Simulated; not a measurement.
# MgSe (Fm-3m): converging a phonon calculation, part 2 of 3

Aim: how dense must the meshes and how high the cutoff be for the phonons of MgSe (Fm-3m)?

DFT PBE, scalar-relativistic, plane waves, PAW.

So far, highest frequency on the path or at a solved wavevector (cm⁻¹): 320 in steps 3, 4 and 6. The relaxed cell has a = 5.508 Å (conventional setting).

The database entry behind the starting cell differs from later determinations by our own check (0.1 to 0.3 % short, probably kX units), so it need not match the best structure at ambient conditions.

## Step 7: Comparing the runs

Times are for 4 threads of Arm Neoverse V2, shared host. The runs compared:

```
no.  q mesh    k-mesh  mean frequency (cm⁻¹)  zero-point energy per atom (meV)  lowest frequency on the path (cm⁻¹)    time  memory (GiB)
  1   2×2×2  12×12×12                  158.4                             29.46                                    0    33 s          0.99
  2   3×3×3  12×12×12                  157.3                             29.25                                    0    91 s           1.6
  3   6×6×6  12×12×12                  157.5                              29.3                                    0  11 min           2.7
```

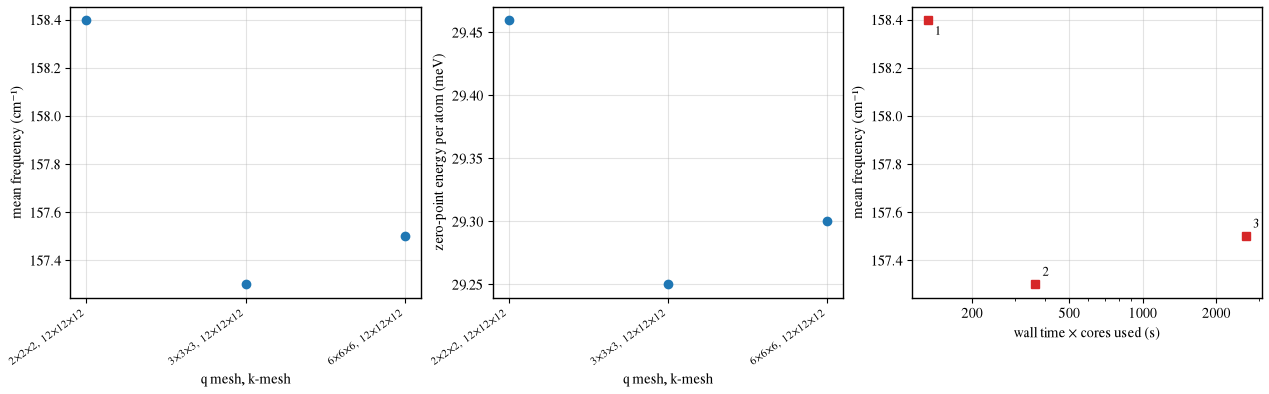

The series as plots; the last panel sets the first result against cost, with the runs numbered as in the table.

The phonon density of states has structure finer than the step of the table below, so its rows give means over 25 cm⁻¹, whole bins alone (the curve runs from 2.5 to 322 cm⁻¹). Peaks (cm⁻¹: height): 2×2×2, 12×12×12 92.5: 0.0751, 142.5: 0.0344, 177.5: 0.0482; 3×3×3, 12×12×12 97.5: 0.0727, 142.5: 0.0323, 177.5: 0.0989; 6×6×6, 12×12×12 97.5: 0.0564, 137.5: 0.0371, 177.5: 0.113.

The runs together. Phonon density of states against wavenumber; means over each step; values in 1/cm⁻¹/cell:

```csv
wavenumber (cm⁻¹),"2×2×2, 12×12×12","3×3×3, 12×12×12","6×6×6, 12×12×12"
25,8.4e-4,0.00119,7.2e-4
50,0.00454,0.00514,0.00363
75,0.0286,0.0183,0.0185
100,0.0469,0.0511,0.0461
125,0.0184,0.0204,0.0307
150,0.0236,0.0235,0.0200
175,0.0394,0.0576,0.0526
200,0.0365,0.0288,0.0339
225,0.0106,0.00681,0.00981
250,0.00829,0.00748,0.00851
275,0.0104,0.00906,0.00820
300,0.0109,0.00978,0.00679
```

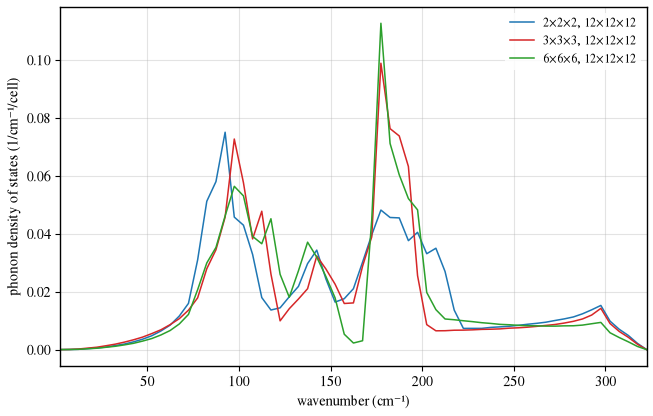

Phonon density of states, plotted against wavenumber.

The runs together, line C_V. Table of C_V by temperature; values in J/mol-atom/K:

```
temperature (K)  2×2×2, 12×12×12  3×3×3, 12×12×12  6×6×6, 12×12×12
              0                0                0                0
             50             7.65             7.50             7.35
            100             16.4             16.5             16.5
            150             20.3             20.4             20.4
            200             22.1             22.2             22.2
            250             23.1             23.1             23.1
            300             23.6             23.6             23.7
            350             24.0             24.0             24.0
            400             24.2             24.2             24.2
            450             24.3             24.4             24.4
            500             24.4             24.5             24.5
            550             24.5             24.5             24.5
            600             24.6             24.6             24.6
            650             24.6             24.7             24.7
            700             24.7             24.7             24.7
            750             24.7             24.7             24.7
            800             24.7             24.8             24.8
            850             24.8             24.8             24.8
            900             24.8             24.8             24.8
            950             24.8             24.8             24.8
           1000             24.8             24.8             24.8
```

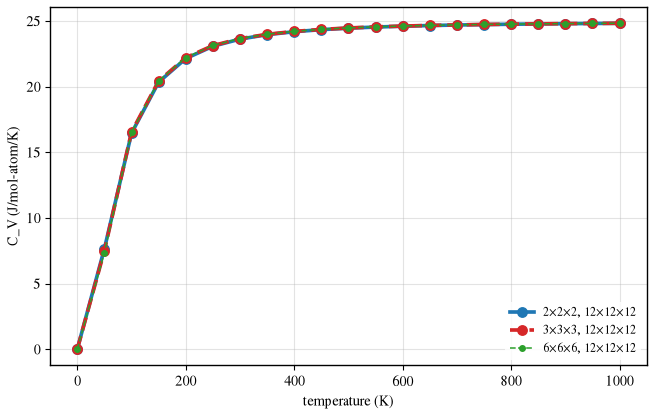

C_V against temperature.

## Step 8: Another k mesh, k-mesh 4×4×4, q mesh 2×2×2

The k mesh is changed to 4×4×4 on a small fixed q mesh, to find the coarsest that serves.

Contents of input.yaml:

```yaml
crystal:
  lattice:
    - [0.0, 2.754070968, 2.754070968]
    - [2.754070968, 0.0, 2.754070968]
    - [2.754070968, 2.754070968, 0.0]
  atoms:
    - { symbol: Mg, position: [0.0, 0.0, 0.0] }
    - { symbol: Se, position: [0.5, 0.5, 0.5] }
kpoints:
  mp_grid: { grid: [4, 4, 4] }
hamiltonian:
  xc: pbe
scf:
  occupations: { method: fixed }
output:
  eigenvalues: true
phonons:
  method: dfpt
  dielectric: true
  rigid_motions: translations
  qmesh: [2, 2, 2]
  temperatures: { t_max: 1000, t_step: 50 }
  qpath:
    path:
      - [[0.0, 0.0, 0.0], [0.5, 0.0, 0.5], [0.625, 0.25, 0.625]]
      - [[0.375, 0.375, 0.75], [0.0, 0.0, 0.0], [0.5, 0.5, 0.5], [0.5, 0.25, 0.75], [0.5, 0.0, 0.5]]
    npoints: 10
```

On the command line:

```bash
> dft run input.yaml --threads 4 --pin off --max-ram 7168MiB --backend cpu --events-out ev --progress --plain --runs-dir out
```

Numbers of over 12 decimals in the logs are rounded to 6 here.

The log of the run:

```text
[...]
Crystal: 2 atoms, lattice volume = 41.779 Å³
Basis set: ecut = 420 eV, 869 PW (Γ), exchange–correlation on 54×54×54 points (8 copies of the dense FFT grid, shifted against one another)
Bands: 17, of which v1, the nominal top of the filled ones, is band 13 counted from 1 (12 counted from 0)
Symmetry: 48 space group operations
k-points: 13 of 64 (irreducible under 8 space group operations, time reversal used)
[...]
SCF iter   1: F=—  HF=-7395.297130 eV  |F-HF|=—  |Δ(HF+E_count)|=         —  Δρ=1.01e-3  dr2=7.17e-4  ethr=1.77e-3  ⟨swp⟩=4.8  Hψ=927  notcnv=0  defer=19
[...]
SCF iter   9: F=-7395.296590 eV  HF=-7395.296590 eV  |F-HF|=5.46e-12  |Δ(HF+E_count)|=  7.73e-11  Δρ=8.13e-8  dr2=4.62e-12  ethr=1.00e-12  ⟨swp⟩=4.0  Hψ=949  notcnv=0
SCF 1 converged in 9 iterations: F = -7395.296590 eV  dr2 = 4.62e-12
[...]
DFPT response loops at Γ: preconditioner auto → none (the input reference at scf.mixing.eps_inf says where Resta's filter doesn't serve); β = 0.50; Broyden in place of MSR1
── the response to a field inside a basis, on 6×6×6 k-points: an SCF that follows is theirs, and a resumed run solves both again ──
Bands: 14, of which v1, the nominal top of the filled ones, is band 13 counted from 1 (12 counted from 0)
k-points: 28 of 216 (irreducible under 12 space group operations)
[...]
Eigensolver: Dense (28 Hₖ)
SCF iter   1: F=—  HF=-7395.362294 eV  |F-HF|=—  |Δ(HF+E_count)|=         —  Δρ=1.55e-3  dr2=1.76e-3  ethr=1.00e-1
[...]
SCF iter   5: F=-7395.361789 eV  HF=-7395.361789 eV  |F-HF|=1.74e-9  |Δ(HF+E_count)|=   4.52e-7  Δρ=2.30e-6  dr2=1.31e-9  ethr=1.92e-9
SCF 1 converged in 5 iterations: F = -7395.361789 eV  dr2 = 1.31e-9
[...]
WARN: field response: ε∞ stands inside a basis, on 6×6×6 points; the force constants stand on the 4×4×4 k-mesh, whose period is 9.44 times the interband length at k = (0.0000, -0.5000, -0.5000), direct gap 3.453 eV, under 14: take them and everything formed from them as unconverged, and compare with a denser kpoints.mp_grid
[...]
SCF converged after 9 iterations
Free energy (F): -7395.296590 eV
[...]
Internal energy: -7395.296590 eV  (E = F + TS)
E sigma→0 (E₀):  -7395.296590 eV
Fermi energy:    7.399853 eV
[...]
--- Band table (eV; the first three rows and the last of 13) ---
  k-point 0: bands = [... 9 lower, -5.3729, 7.3999, 7.3999, 7.3999, 9.7870, 14.8095, 14.8095, 14.8095]
  k-point 1: bands = [... 9 lower, -4.9087, 4.4620, 7.0994, 7.0994, 11.4079, 14.4172, 14.4172, 15.0003]
  k-point 2: bands = [... 9 lower, -4.3162, 2.6093, 6.8505, 6.8505, 11.1791, 13.4510, 13.4510, 15.7728]
  k-point 12: bands = [... 9 lower, -3.9872, 4.2156, 4.2156, 4.9312, 11.8124, 14.2603, 14.9150, 14.9150]
--- Phonons (Γ-DFPT): 2 representative perturbations + reference, on 13 of 64 k-points (Σ response iterations 6) ---
  k mesh reduced under 8 symmetry operations, with k and −k counted as one. Each operation leaves every solved perturbation unchanged. A smaller set is not considered because the run solves the response to a homogeneous field
  ASR residual: 6.659e-5 → 0.000e0 eV/Å²; symmetrization residual: 7.832e-7 eV/Å²
  ASR residual per site (eV/Å²): 2.78e-5 6.66e-5
  Γ frequencies (cm⁻¹): 0.00 0.00 0.00 169.16 169.16 169.16
  ε∞ (high-frequency dielectric tensor):
        6.616586     0.000000    -0.000000
        0.000000     6.616586     0.000000
       -0.000000     0.000000     6.616586
  ε⁰ (static dielectric tensor: ions relaxed, cell fixed):
       20.268138     0.000000     0.000000
        0.000000    20.268138     0.000000
        0.000000     0.000000    20.268138
  ε⁰ − ε∞ (ionic part):
       13.651552     0.000000     0.000000
        0.000000    13.651552     0.000000
        0.000000     0.000000    13.651552
  softest optical mode at Γ: 169.16 cm⁻¹; the repairs (sum rule, projections) moved no ω² at Γ by more than (0.60 cm⁻¹)²
  Born effective charges Z* (e; rows j = field, columns β = displacement):
    site 0:
         2.48272    0.00000    0.00000
         0.00000    2.48272    0.00000
         0.00000    0.00000    2.48272
    site 1:
        -2.48272   -0.00000   -0.00000
        -0.00000   -2.48272   -0.00000
        -0.00000   -0.00000   -2.48272
  Z* charge neutrality: 5.256e-5 e pre-enforcement
  solved inside a basis spanned on kpoints, on 6×6×6 k-points, its susceptibility summed on 8×8×8: ε∞ is read to err by 2.5e-2, Z* by 1.6e-2 e (field_mesh: kpoints solves on kpoints); Z* is corrected for what the basis lacks
  optical modes at Γ without the LO–TO term, one row a degenerate level:
      ω (cm⁻¹)  modes    IR ((D/Å)²/amu)
        169.16      3            22.9548
  optical modes at Γ + LO–TO along q̂ = [1.0000, 0.0000, 0.0000]:
      ω (cm⁻¹)  modes    IR ((D/Å)²/amu)
        169.16      2            15.3032
        296.06      1             7.6516
  optical modes at Γ + LO–TO along q̂ = [0.0000, 1.0000, 0.0000]:
      ω (cm⁻¹)  modes    IR ((D/Å)²/amu)
        169.16      2            15.3032
        296.06      1             7.6516
  optical modes at Γ + LO–TO along q̂ = [0.0000, 0.0000, 1.0000]:
      ω (cm⁻¹)  modes    IR ((D/Å)²/amu)
        169.16      2            15.3032
        296.06      1             7.6516
--- Phonons (arbitrary-q DFPT): 3 irreducible q on the 2×2×2 mesh ---
[...]
interpolated dispersion: 63 rows × 6 modes
[...]
```

It took 8.1 s on 4 threads of Arm Neoverse V2, shared host; peak memory 0.43 GiB; 28 s of CPU time.

The run finished; it serves as a test, and its numbers are not taken as the result.

## Step 9: Another k mesh, k-mesh 6×6×6, q mesh 2×2×2

The k mesh is changed to 6×6×6 on a small fixed q mesh, to find the coarsest that serves.

input.yaml, as its differences from that of step 8:

```diff
@@ -9,3 +9,3 @@
 kpoints:
-  mp_grid: { grid: [4, 4, 4] }
+  mp_grid: { grid: [6, 6, 6] }
 hamiltonian:
```

The log of the run:

```text
[...]
Crystal: 2 atoms, lattice volume = 41.779 Å³
Basis set: ecut = 420 eV, 869 PW (Γ), exchange–correlation on 54×54×54 points (8 copies of the dense FFT grid, shifted against one another)
Bands: 17, of which v1, the nominal top of the filled ones, is band 13 counted from 1 (12 counted from 0)
Symmetry: 48 space group operations
k-points: 30 of 216 (irreducible under 8 space group operations, time reversal used)
[...]
SCF iter   1: F=—  HF=-7395.359554 eV  |F-HF|=—  |Δ(HF+E_count)|=         —  Δρ=6.25e-4  dr2=1.81e-4  ethr=1.77e-3  ⟨swp⟩=4.7  Hψ=2150  notcnv=0  defer=50
[...]
SCF iter   8: F=-7395.358754 eV  HF=-7395.358754 eV  |F-HF|=3.64e-12  |Δ(HF+E_count)|=  3.32e-10  Δρ=7.99e-8  dr2=3.91e-12  ethr=1.00e-12  ⟨swp⟩=7.3  Hψ=2788  notcnv=0
SCF 1 converged in 8 iterations: F = -7395.358754 eV  dr2 = 3.91e-12
[...]
Bands: 14, of which v1, the nominal top of the filled ones, is band 13 counted from 1 (12 counted from 0)
k-points: 28 of 216 (irreducible under 12 space group operations)
[...]
Eigensolver: Dense (28 Hₖ)
SCF iter   1: F=—  HF=-7395.361911 eV  |F-HF|=—  |Δ(HF+E_count)|=         —  Δρ=1.97e-4  dr2=2.53e-5  ethr=1.00e-1
[...]
SCF iter   4: F=-7395.361905 eV  HF=-7395.361905 eV  |F-HF|=3.03e-9  |Δ(HF+E_count)|=   2.17e-7  Δρ=3.28e-6  dr2=3.03e-9  ethr=8.78e-10
SCF 1 converged in 4 iterations: F = -7395.361905 eV  dr2 = 3.03e-9
[...]
SCF converged after 8 iterations
Free energy (F): -7395.358754 eV
[...]
Internal energy: -7395.358754 eV  (E = F + TS)
E sigma→0 (E₀):  -7395.358754 eV
Fermi energy:    7.369659 eV
[...]
--- Band table (eV; the first three rows and the last of 30) ---
  k-point 0: bands = [... 9 lower, -5.4059, 7.3697, 7.3697, 7.3697, 9.7700, 14.8002, 14.8002, 14.8002]
  k-point 1: bands = [... 9 lower, -5.1864, 5.5831, 7.2121, 7.2121, 11.0969, 14.4640, 14.9432, 14.9432]
  k-point 2: bands = [... 9 lower, -4.6701, 3.4804, 6.9406, 6.9406, 11.3277, 13.8910, 13.8910, 15.6959]
  k-point 29: bands = [... 9 lower, -4.0353, 3.7002, 4.8107, 5.0657, 10.8781, 13.1941, 15.4375, 16.7299]
[...]
ASR residual: 5.391e-5 → 0.000e0 eV/Å²; symmetrization residual: 6.821e-7 eV/Å²
  ASR residual per site (eV/Å²): 5.09e-5 5.39e-5
  Γ frequencies (cm⁻¹): 0.00 0.00 0.00 172.00 172.00 172.00
  ε∞ (high-frequency dielectric tensor):
        6.617037    -0.000000    -0.000000
       -0.000000     6.617037     0.000000
       -0.000000     0.000000     6.617037
  ε⁰ (static dielectric tensor: ions relaxed, cell fixed):
       19.821144    -0.000000    -0.000000
       -0.000000    19.821144    -0.000000
       -0.000000    -0.000000    19.821144
  ε⁰ − ε∞ (ionic part):
       13.204108    -0.000000    -0.000000
       -0.000000    13.204108    -0.000000
       -0.000000    -0.000000    13.204108
[...]
Born effective charges Z* (e; rows j = field, columns β = displacement):
    site 0:
         2.48269   -0.00000    0.00000
         0.00000    2.48269    0.00000
        -0.00000    0.00000    2.48269
    site 1:
        -2.48269    0.00000   -0.00000
        -0.00000   -2.48269   -0.00000
         0.00000   -0.00000   -2.48269
  Z* charge neutrality: 3.897e-5 e pre-enforcement
[...]
optical modes at Γ without the LO–TO term, one row a degenerate level:
      ω (cm⁻¹)  modes    IR ((D/Å)²/amu)
        172.00      3            22.9544
  optical modes at Γ + LO–TO along q̂ = [1.0000, 0.0000, 0.0000]:
      ω (cm⁻¹)  modes    IR ((D/Å)²/amu)
        172.00      2            15.3029
        297.68      1             7.6515
  optical modes at Γ + LO–TO along q̂ = [0.0000, 1.0000, 0.0000]:
      ω (cm⁻¹)  modes    IR ((D/Å)²/amu)
        172.00      2            15.3029
        297.68      1             7.6515
  optical modes at Γ + LO–TO along q̂ = [0.0000, 0.0000, 1.0000]:
      ω (cm⁻¹)  modes    IR ((D/Å)²/amu)
        172.00      2            15.3029
        297.68      1             7.6515
--- Phonons (arbitrary-q DFPT): 3 irreducible q on the 2×2×2 mesh ---
[...]
interpolated dispersion: 63 rows × 6 modes
[...]
```

Run time: 12 s. Hardware: 4 threads; peak memory 0.51 GiB.

The run finished; it serves as a test, and its numbers are not taken as the result.

## Step 10: Another k mesh, k-mesh 8×8×8, q mesh 2×2×2

The k mesh is changed to 8×8×8 on a small fixed q mesh, to find the coarsest that serves.

input.yaml, as its differences from that of step 9:

```diff
@@ -9,3 +9,3 @@
 kpoints:
-  mp_grid: { grid: [6, 6, 6] }
+  mp_grid: { grid: [8, 8, 8] }
 hamiltonian:
```

The log of the run:

```text
[...]
Crystal: 2 atoms, lattice volume = 41.779 Å³
Basis set: ecut = 420 eV, 869 PW (Γ), exchange–correlation on 54×54×54 points (8 copies of the dense FFT grid, shifted against one another)
Bands: 17, of which v1, the nominal top of the filled ones, is band 13 counted from 1 (12 counted from 0)
Symmetry: 48 space group operations
k-points: 59 of 512 (irreducible under 8 space group operations, time reversal used)
[...]
optical modes at Γ + LO–TO along q̂ = [0.0000, 1.0000, 0.0000]:
      ω (cm⁻¹)  modes    IR ((D/Å)²/amu)
        172.32      2            15.3007
        297.85      1             7.6503
  optical modes at Γ + LO–TO along q̂ = [0.0000, 0.0000, 1.0000]:
      ω (cm⁻¹)  modes    IR ((D/Å)²/amu)
        172.32      2            15.3007
        297.85      1             7.6503
--- Phonons (arbitrary-q DFPT): 3 irreducible q on the 2×2×2 mesh ---
[...]
interpolated dispersion: 63 rows × 6 modes
[...]
[key lines of the parts left out:]
SCF converged after 7 iterations
Free energy (F): -7395.363340 eV
Fermi energy:    7.366252 eV
```

It took 21 s on 4 threads; peak memory 0.64 GiB.

The highest optical mode at the zone centre (no LO-TO term) is 172.3 cm⁻¹, -0.1 cm⁻¹ against the base run.

The log warns of the k mesh: “the force constants stand on the 8×8×8 k-mesh, whose period is 12.65 times the interband length at k = (0.0000, 0.0000, 0.0000), direct gap 2.402 eV, under 14: take them and everything formed from them as unconverged”.

## Step 11: Another k mesh, q mesh 2×2×2

The k mesh is changed to 12×12×12 on a small fixed q mesh, to find the coarsest that serves.

input.yaml, as its differences from that of step 10:

```diff
@@ -9,3 +9,3 @@
 kpoints:
-  mp_grid: { grid: [8, 8, 8] }
+  mp_grid: { grid: [12, 12, 12] }
 hamiltonian:
```

The log of the run:

```text
[...]
Crystal: 2 atoms, lattice volume = 41.779 Å³
Basis set: ecut = 420 eV, 869 PW (Γ), exchange–correlation on 54×54×54 points (8 copies of the dense FFT grid, shifted against one another)
Bands: 17, of which v1, the nominal top of the filled ones, is band 13 counted from 1 (12 counted from 0)
Symmetry: 48 space group operations
k-points: 163 of 1728 (irreducible under 8 space group operations, time reversal used)
[...]
optical modes at Γ + LO–TO along q̂ = [0.0000, 1.0000, 0.0000]:
      ω (cm⁻¹)  modes    IR ((D/Å)²/amu)
        172.37      2            15.3014
        297.88      1             7.6507
  optical modes at Γ + LO–TO along q̂ = [0.0000, 0.0000, 1.0000]:
      ω (cm⁻¹)  modes    IR ((D/Å)²/amu)
        172.37      2            15.3014
        297.88      1             7.6507
--- Phonons (arbitrary-q DFPT): 3 irreducible q on the 2×2×2 mesh ---
[...]
interpolated dispersion: 63 rows × 6 modes
[...]
[key lines of the parts left out:]
SCF converged after 7 iterations
Free energy (F): -7395.363844 eV
Fermi energy:    7.365732 eV
```

Elapsed: 55 s, on 4 threads; peak memory 1.3 GiB.

Frequencies (cm⁻¹) solved at each irreducible wavevector; negative means imaginary. Frequencies by wavevector, by row:

```csv
q in reciprocal lattice units,star,mode 1,mode 2,mode 3,mode 4,mode 5,mode 6
0 0 0,1,0,0,0,172.4,172.4,172.4
0 0 -0.5,4,93.7,93.7,168.5,177.5,177.5,320.2
0 -0.5 -0.5,3,77.7,77.7,116.1,186.7,186.7,206.2
```

The highest optical mode at the zone centre (no LO-TO term) is 172.4 cm⁻¹, +0.0 cm⁻¹ against the base run.

## Step 12: Another k mesh, k-mesh 18×18×18, q mesh 2×2×2

The k mesh is changed to 18×18×18 on a small fixed q mesh, to find the coarsest that serves.

input.yaml, as its differences from that of step 11:

```diff
@@ -9,3 +9,3 @@
 kpoints:
-  mp_grid: { grid: [12, 12, 12] }
+  mp_grid: { grid: [18, 18, 18] }
 hamiltonian:
```

The log of the run:

```text
[...]
Crystal: 2 atoms, lattice volume = 41.779 Å³
Basis set: ecut = 420 eV, 869 PW (Γ), exchange–correlation on 54×54×54 points (8 copies of the dense FFT grid, shifted against one another)
Bands: 17, of which v1, the nominal top of the filled ones, is band 13 counted from 1 (12 counted from 0)
Symmetry: 48 space group operations
k-points: 480 of 5832 (irreducible under 8 space group operations, time reversal used)
[...]
optical modes at Γ + LO–TO along q̂ = [0.0000, 1.0000, 0.0000]:
      ω (cm⁻¹)  modes    IR ((D/Å)²/amu)
        172.37      2            15.3009
        297.88      1             7.6504
  optical modes at Γ + LO–TO along q̂ = [0.0000, 0.0000, 1.0000]:
      ω (cm⁻¹)  modes    IR ((D/Å)²/amu)
        172.37      2            15.3009
        297.88      1             7.6504
--- Phonons (arbitrary-q DFPT): 3 irreducible q on the 2×2×2 mesh ---
[...]
interpolated dispersion: 63 rows × 6 modes
[...]
[key lines of the parts left out:]
SCF converged after 7 iterations
Free energy (F): -7395.363853 eV
Fermi energy:    7.365715 eV
```

Run time: 2.7 min. Hardware: 4 threads; peak memory 2.5 GiB; 10 min of CPU time.

The highest optical mode at the zone centre (no LO-TO term) is 172.4 cm⁻¹, +0.0 cm⁻¹ against the base run.

(Part 2 of 3 ends here.)

[Logs are printed without paths, hosts, clocks, repeated set-up lines and the standing remarks that a program may print on its own settings, such as how far it seeks lower states.]

[Hosts, paths, dates, database ids (printed as entryN), source tags and the programs' standing remarks are cut or masked in the printed files.]
